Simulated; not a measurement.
**Geometry relaxation of SiF4**

SiF4, computed with RKS PBE0-D4/def2-TZVP.

Figures and captions count atoms from 1; the log counts them from 0 in places.

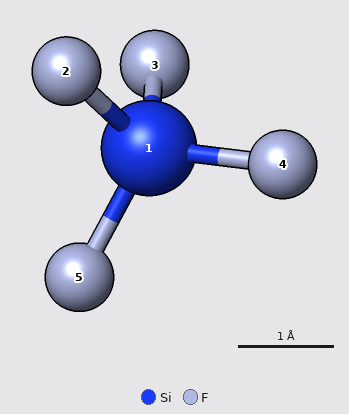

Figure 1. The structure as given in the input (ball-and-stick view, seen at a tilt; atoms are numbered from 1 in the order of the input).

**The input**
```yaml
crystal:
  periodic: [false, false, false]
  atoms:
    - {symbol: Si, position_ang: [-0.354441, 0.260388, -0.998400]}
    - {symbol: F, position_ang: [-1.057136, 0.680706, -2.339787]}
    - {symbol: F, position_ang: [-0.425618, 1.517237, -0.065136]}
    - {symbol: F, position_ang: [-1.184458, -0.945612, -0.439541]}
    - {symbol: F, position_ang: [1.109236, -0.133699, -1.368471]}
basis:
  gaussian: {orbitals: def2-TZVP}
hamiltonian: {xc: pbe0, dispersion: d4}
relax: {f_tol: 0.005, max_steps: 200}
```

Run on 8 threads of Arm Neoverse V1, 23 GiB of memory available, shared host.

Launch command:
```bash
dft run in.yaml --threads 8 --pin off --events-out ev --progress --plain --max-ram 19148MiB
```

**Log**
```
Functional definition: PBE0
  name "PBE0"
  cite "Adamo & Barone, J. Chem. Phys. 110, 6158 (1999) doi:10.1063/1.478522"
  cite "Perdew, Burke & Ernzerhof, Phys. Rev. Lett. 77, 3865 (1996) doi:10.1103/PhysRevLett.77.3865"
  parent pbe
  parameter a = 0.25
  parameter kappa = 0.804
  parameter beta = 0.06672455060314922
  exchange = (1 - a)*pbe_x(kappa = kappa, mu = beta*pi^2/3) + a*exact_x
  correlation = pbe_c(beta = beta)
892 factors; their error is unknown
mean field evaluation 1: about -18739.9091 eV, gradient 5.7e1 eV
mean field evaluation 2: about -18735.8126 eV, gradient 8.1e1 eV
mean field evaluation 4: about -18744.0557 eV, gradient 4.6e-1 eV
mean field evaluation 8: about -18744.1319 eV, gradient 1.6e-1 eV
mean field evaluation 16: about -18744.1319 eV, gradient 1.5e-6 eV
mean field -18744.13192706 eV, -688.8341430904 hartree, gradient 1.5e-6 eV, S^2 0.000000; 0 other end points of the search recorded, 0 dependent functions left out
the calculation of the forces begins
reference -18744.13194606 eV, -688.8341437888 hartree; 25, 25 occupied and 136, 136 virtual orbitals, 892 factors
relax step   1: F+E_penalty+E_count = -18744.20300933 eV  Δ(F+E_penalty+E_count) = +0.000e0 eV  max|allowed force component| = 9.618e-1 eV/Å  Δτ_max = 0.0000 Å  (24 SCF iters, accepted)
these checks for a lower state are left out or cut short: starts, cluster_reference, orbital_swaps, neighbouring_geometries, increment
892 factors; their error is unknown
mean field -18744.17051933 eV, -688.8355613303 hartree, gradient 2.5e-5 eV, S^2 0.000000; 0 other end points of the search recorded, 0 dependent functions left out
the calculation of the forces begins
reference -18744.17053831 eV, -688.8355620279 hartree; 25, 25 occupied and 136, 136 virtual orbitals, 892 factors
relax step   2: F+E_penalty+E_count = -18744.24162012 eV  Δ(F+E_penalty+E_count) = -3.861e-2 eV  max|allowed force component| = 6.899e-1 eV/Å  Δτ_max = 0.0186 Å  (26 SCF iters, accepted)
these checks for a lower state are left out or cut short: starts, cluster_reference, orbital_swaps, neighbouring_geometries, increment
892 factors; their error is unknown
mean field -18744.19940404 eV, -688.8366228236 hartree, gradient 9.5e-6 eV, S^2 0.000000; 0 other end points of the search recorded, 0 dependent functions left out
the calculation of the forces begins
reference -18744.19942297 eV, -688.8366235196 hartree; 25, 25 occupied and 136, 136 virtual orbitals, 892 factors
relax step   3: F+E_penalty+E_count = -18744.27054806 eV  Δ(F+E_penalty+E_count) = -2.893e-2 eV  max|allowed force component| = 2.084e-2 eV/Å  Δτ_max = 0.0355 Å  (26 SCF iters, accepted)
these checks for a lower state are left out or cut short: starts, cluster_reference, orbital_swaps, neighbouring_geometries, increment
892 factors; their error is unknown
mean field evaluation 32: about -18744.1994 eV, gradient 6.8e-2 eV
mean field -18744.19943336 eV, -688.8366239013 hartree, gradient 7.7e-5 eV, S^2 0.000000; 0 other end points of the search recorded, 0 dependent functions left out
the calculation of the forces begins
reference -18744.19945230 eV, -688.8366245972 hartree; 25, 25 occupied and 136, 136 virtual orbitals, 892 factors
relax step   4: F+E_penalty+E_count = -18744.27057110 eV  Δ(F+E_penalty+E_count) = -2.304e-5 eV  max|allowed force component| = 4.279e-4 eV/Å  Δτ_max = 0.0008 Å  (18 SCF iters, accepted)
```

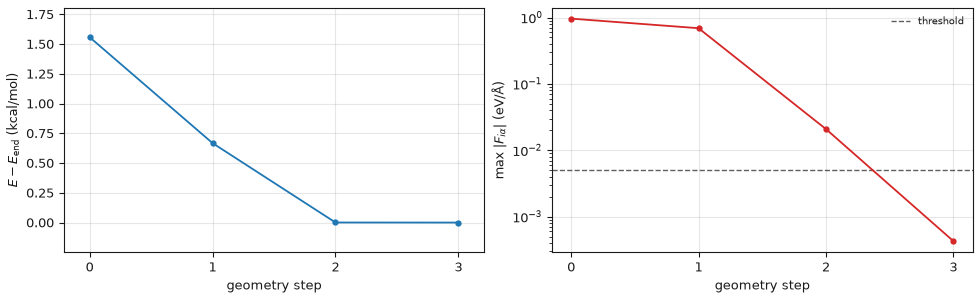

Figure 2. Progress of the relaxation, step by step (the first geometry is step 0 here and step 1 in the log).

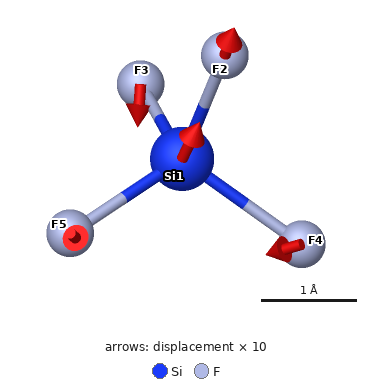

Figure 3. The starting structure with the displacements as red arrows, magnified 10 times (ball-and-stick view, seen at a tilt). The two geometries are laid on each other by the best rigid fit. Si1 moves most after the best rigid fit: 0.054 Å. By element the largest moves are Si 0.054 Å, F 0.046 Å. Distances before and after: Si1–F2 1.572 → 1.562 Å. Among the angles that change: F2–Si1–F3 105.9° → 109.5°, F3–Si1–F5 112.7° → 109.5°, F2–Si1–F5 106.5° → 109.5°. The energy falls by 1.56 kcal/mol in 3 geometry steps. Largest force component: 0.96 eV/Å at the start, 0.00043 eV/Å at the end. (Atoms are counted from 1 in the order of the input.)

```
892 factors; their error is unknown
mean field -18744.19943336 eV, -688.8366239013 hartree, gradient 7.7e-5 eV, S^2 0.000000; 1 other end points of the search recorded, 0 dependent functions left out
the calculation of the forces begins
reference -18744.19945230 eV, -688.8366245972 hartree; 25, 25 occupied and 136, 136 virtual orbitals, 892 factors
Total energy: -18744.27059004 eV, -688.8392388609 hartree
Atom 0 at    -0.382481     0.275803    -1.042263 Å, force    -0.000152     0.000075    -0.000201 eV/Å
Atom 1 at    -1.073702     0.691944    -2.379512 Å, force     0.000370    -0.000179     0.000412 eV/Å
Atom 2 at    -0.405085     1.479925    -0.047897 Å, force    -0.000049    -0.000428    -0.000151 eV/Å
Atom 3 at    -1.147898    -0.932227    -0.414578 Å, force     0.000202     0.000409    -0.000027 eV/Å
Atom 4 at     1.096749    -0.136425    -1.327086 Å, force    -0.000370     0.000124    -0.000034 eV/Å
Dipole moment:     0.000007    -0.000004     0.000011 e Å
```

**Trajectory as extended XYZ (Å, eV, eV/Å), 4 frames, from step=1 to step=4**
```
5
Properties=species:S:1:pos:R:3:forces:R:3 step=1 energy=-18744.20301
Si   -0.3544    0.2604   -0.9984   -0.8365   0.4063  -0.9618
F    -1.0571    0.6807   -2.3398    0.0863  -0.0390   0.0809
F    -0.4256    1.5172   -0.0651    0.2536  -0.4534   0.1731
F    -1.1845   -0.9456   -0.4395    0.4475   0.1699   0.2677
F     1.1092   -0.1337   -1.3685    0.0492  -0.0838   0.4401
5
Properties=species:S:1:pos:R:3:forces:R:3 step=2 energy=-18744.24162
Si   -0.3638    0.2656   -1.0136   -0.5824   0.2862  -0.6899
F    -1.0637    0.6850   -2.3548    0.0911  -0.0455   0.1145
F    -0.4186    1.5039   -0.0588    0.1666  -0.2861   0.1155
F    -1.1718   -0.9407   -0.4304    0.2876   0.1016   0.1745
F     1.1054   -0.1348   -1.3539    0.0371  -0.0563   0.2855
5
Properties=species:S:1:pos:R:3:forces:R:3 step=3 energy=-18744.27055
Si   -0.3823    0.2757   -1.0421   -0.0027   0.0013  -0.0034
F    -1.0734    0.6918   -2.3788   -0.0098   0.0062  -0.0208
F    -0.4052    1.4798   -0.0484    0.0011   0.0145   0.0154
F    -1.1479   -0.9319   -0.4150   -0.0083  -0.0161   0.0106
F     1.0964   -0.1363   -1.3272    0.0197  -0.0058  -0.0017
5
Properties=species:S:1:pos:R:3:forces:R:3 step=4 energy=-18744.27057
Si   -0.3825    0.2758   -1.0423   -0.0002   0.0001  -0.0002
F    -1.0737    0.6919   -2.3795    0.0004  -0.0002   0.0004
F    -0.4051    1.4799   -0.0479    0.0000  -0.0004  -0.0002
F    -1.1479   -0.9322   -0.4146    0.0002   0.0004   0.0000
F     1.0967   -0.1364   -1.3271   -0.0004   0.0001   0.0000
```

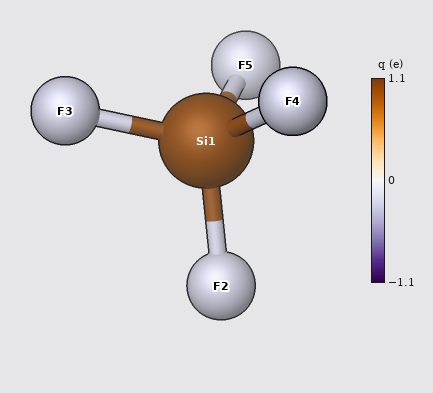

Figure 4. Mulliken charges, as the colour of each atom (ball-and-stick view, seen at a tilt; atoms are numbered from 1 in the order of the input; Mulliken charges depend strongly on the basis). By element: Si +1.04 and F −0.26 e.

**Summary**

| quantity | value |
| --- | --- |
| outcome | converged |
| total energy | −18744.2706 eV |
| mean-field energy | −18744.1995 eV |
| dispersion energy | −0.0711 eV |
| SCF solution under orbital rotations | stable |
| largest force (length of the vector) at the end | 0.001 eV/Å |
| dipole moment | 0.00 D |
| wall time | 3.7 s (CPU time 25 s) |
| peak memory | 0.46 GiB |
